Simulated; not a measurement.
# Magnetic order in a calculation of Mn₃AlC

Mn₃AlC, cubic, space group Pm3̄m (No. 221). Collinear spins, PBEsol. Arrows show the moments; their direction in space is only a way to draw them. Other atoms are drawn small. Thin lines mark a cell that repeats in the calculation.

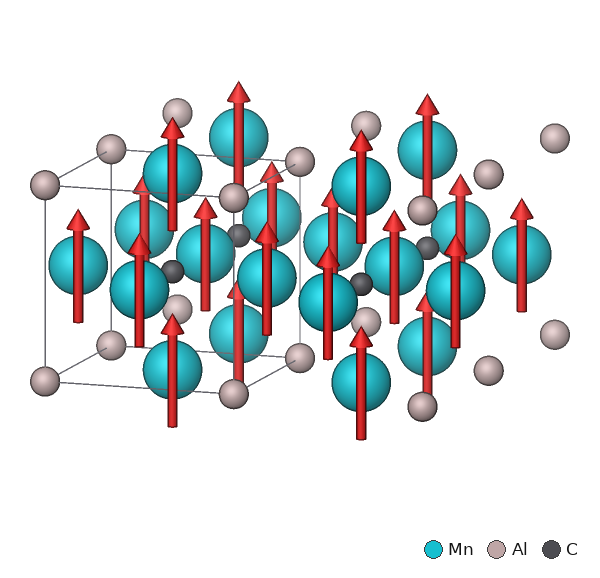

The Mn atoms carry 1.79 μB each, as the program attributes them to the atoms. Weaker moments, up to 0.17 μB on C and 0.13 μB on Al, have no arrow. All Mn moments point the same way: the order is ferromagnetic. One run doesn't tell whether another order has a lower energy.

Cost of the run (SCF, PBEsol, spin-polarised, Mn3AlC, 5 atoms, k-mesh 8×8×8, cutoff 420 eV): 6.7 s of wall time on 4 threads of Arm Neoverse V1, shared host.
